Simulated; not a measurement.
**CHGeP (triplet): trial inputs and their diagnosis**

3 inputs are run for CHGeP (triplet) as typed; the log has to tell whether the result can be used and what must change.

The runs use an electronic-structure code, Gaussian basis; the settings change from run to run.

27 further runs of the same task are left out: 10 that didn't finish, 17 set aside as unsound or not needed.

## 1. The geometry

The geometry is a PBE0/def2-TZVP stationary point (not a proven minimum). No spin-orbit coupling is included. The filled d shell of Ge may be among the frozen orbitals whatever the setting's name suggests; the logs give the count.

4 atoms, charge 0, spin multiplicity 3.

Atoms are counted from 1 here; the program's logs count them from 0.

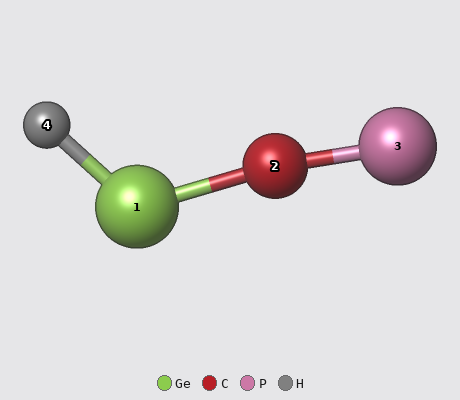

The structure; germanium green, carbon red, phosphorus pink, hydrogen grey; atoms are numbered from 1 in the order of the file.

## 2. Attempt 1

The input, in.yaml:

```yaml
crystal:
  periodic: [false, false, false]
  atoms:
    - {symbol: Ge, position_ang: [-0.000006, -0.362480, 1.077720]}
    - {symbol: C, position_ang: [0.000045, -0.223453, -0.743263]}
    - {symbol: P, position_ang: [-0.000013, -0.304738, -2.310287]}
    - {symbol: H, position_ang: [-0.000027, 0.890671, 1.975829]}
basis:
  gaussian: {orbitals: STO-3G}
magnetization: {spin_polarized: false, initial_magnetization: 2}
correlation: {method: sc_nevpt2, electrons: outside_noble_gas, active_space: {window: {electrons: 8, orbitals: 2}}}
scf: {lower_state_search: off}
```

On the command line:

```console
dft run in.yaml --threads 1 --pin off --events-out ev --progress --plain --max-ram 2393MiB
```

Output:

```text
Functional definition: HF
  name "HF"
  cite "Fock, Z. Phys. 61, 126 (1930) doi:10.1007/BF01340294"
  parent pbe
  exchange = exact_x
  correlation = 0
these checks for a lower state are left out or cut short: stability, starts, cluster_reference, orbital_swaps, neighbouring_geometries, increment
350 factors; integrals over basis functions are off by at most 2.0e-5 eV
mean field evaluation 1: about -66027.2863 eV, gradient 7.8e0 eV
mean field evaluation 2: about -66027.3082 eV, gradient 7.8e0 eV
mean field evaluation 4: about -66028.2940 eV, gradient 3.6e0 eV
mean field evaluation 8: about -66028.4695 eV, gradient 3.6e-4 eV
mean field -66028.46897123 eV, -2426.5014789891 hartree, gradient 4.3e-6 eV, S^2 2.000000; 0 other end points of the search recorded, 0 dependent functions left out
reference -66028.46897123 eV, -2426.5014789891 hartree; 28, 26 occupied and 5, 7 virtual orbitals, 350 factors
Error: 8 electrons in 2 orbitals form no window around the highest filled level of the reference
```

Run time: 0.36 s. Hardware: 1 thread of Arm Neoverse N1, shared host.

Diagnosis: The run stopped with an error. The active window can't be built from these electrons and orbitals. To mend it, choose counts that fit the spin, the electrons and the basis.

## 3. Attempt 2

The input, in.yaml:

```yaml
crystal:
  periodic: [false, false, false]
  atoms:
    - {symbol: Ge, position_ang: [-0.000006, -0.362480, 1.077720]}
    - {symbol: C, position_ang: [0.000045, -0.223453, -0.743263]}
    - {symbol: P, position_ang: [-0.000013, -0.304738, -2.310287]}
    - {symbol: H, position_ang: [-0.000027, 0.890671, 1.975829]}
basis:
  gaussian: {orbitals: "6-31G*"}
correlation: {active_space: {window: {electrons: 4, orbitals: 4}}}
scf: {lower_state_search: off}
magnetization: {spin_polarized: true, initial_magnetization: 2}
```

Same command.

Output:

```text
Error: invalid value for `correlation.active_space`: it starts from restricted Hartree–Fock orbitals; set hamiltonian.xc: hf without magnetization.spin_polarized
```

It took 0.03 s on 1 thread of Arm Neoverse N1, shared host.

What is wrong: The run was refused. An active space is asked on unrestricted orbitals. Cure: drop spin_polarized: true.

## 4. Attempt 3

The input, in.yaml:

```yaml
crystal:
  periodic: [false, false, false]
  atoms:
    - {symbol: Ge, position_ang: [-0.000006, -0.362480, 1.077720]}
    - {symbol: C, position_ang: [0.000045, -0.223453, -0.743263]}
    - {symbol: P, position_ang: [-0.000013, -0.304738, -2.310287]}
    - {symbol: H, position_ang: [-0.000027, 0.890671, 1.975829]}
basis:
  gaussian: {orbitals: def2-TZVPP}
magnetization: {spin_polarized: false, initial_magnetization: 2}
correlation: {method: ccsdtq, electrons: all}
```

The command is unchanged.

Output:

```text
Functional definition: HF
  name "HF"
  cite "Fock, Z. Phys. 61, 126 (1930) doi:10.1007/BF01340294"
  parent pbe
  exchange = exact_x
  correlation = 0
1609 factors; integrals over basis functions are off by at most 2.2e-7 eV
mean field evaluation 1: about -66786.5236 eV, gradient 2.5e1 eV
mean field evaluation 2: about -66786.5302 eV, gradient 2.5e1 eV
mean field evaluation 4: about -66789.0021 eV, gradient 4.1e0 eV
mean field evaluation 8: about -66789.3568 eV, gradient 5.6e-1 eV
mean field evaluation 16: about -66786.5235 eV, gradient 2.5e1 eV
mean field evaluation 32: about -66788.0435 eV, gradient 1.0e1 eV
mean field evaluation 64: about -66787.2733 eV, gradient 1.3e0 eV
mean field evaluation 96: about -66785.7035 eV, gradient 1.2e0 eV
mean field evaluation 128: about -66787.0366 eV, gradient 4.3e-3 eV
mean field evaluation 160: about -66787.3057 eV, gradient 4.8e-1 eV
mean field evaluation 192: about -66783.5261 eV, gradient 5.4e0 eV
mean field evaluation 224: about -66785.7814 eV, gradient 2.6e-1 eV
mean field evaluation 256: about -66784.3450 eV, gradient 1.1e-2 eV
mean field evaluation 288: about -66787.3035 eV, gradient 4.7e-1 eV
mean field evaluation 320: about -66787.0366 eV, gradient 1.4e-2 eV
mean field evaluation 352: about -66786.3869 eV, gradient 7.6e0 eV
mean field -66789.36224974 eV, -2454.4637912223 hartree, gradient 2.6e-6 eV, S^2 2.000000; 8 other end points of the search recorded, 0 dependent functions left out
mean field evaluation 384: about -66789.9436 eV, gradient 2.1e-1 eV
mean field evaluation 416: about -66789.9447 eV, gradient 1.7e-1 eV
mean field evaluation 448: about -66789.9093 eV, gradient 5.2e-1 eV
```

It took 2.8 min on 1 thread of Arm Neoverse N1, shared host.

Diagnosis: The run was cut at its time limit. The job is too large for the time given. Cure: a smaller basis or space, or a lower level; a longer limit helps only where the log shows it near its end.

## 5. Summary

| attempt | level | ended | cause | time |
| --- | --- | --- | --- | --- |
| 1 | NEVPT2(8,2)/STO-3G | stopped by an error | the active window can't be built from these electrons and orbitals | 0.36 s |
| 2 | CASSCF(4,4)/6-31G* | refused | an active space is asked on unrestricted orbitals | 0.03 s |
| 3 | CCSDTQ on ROHF/def2-TZVPP | cut at its time limit | the job is too large for the time given | 2.8 min |

1 stopped by an error, 1 refused, 1 cut at its time limit.
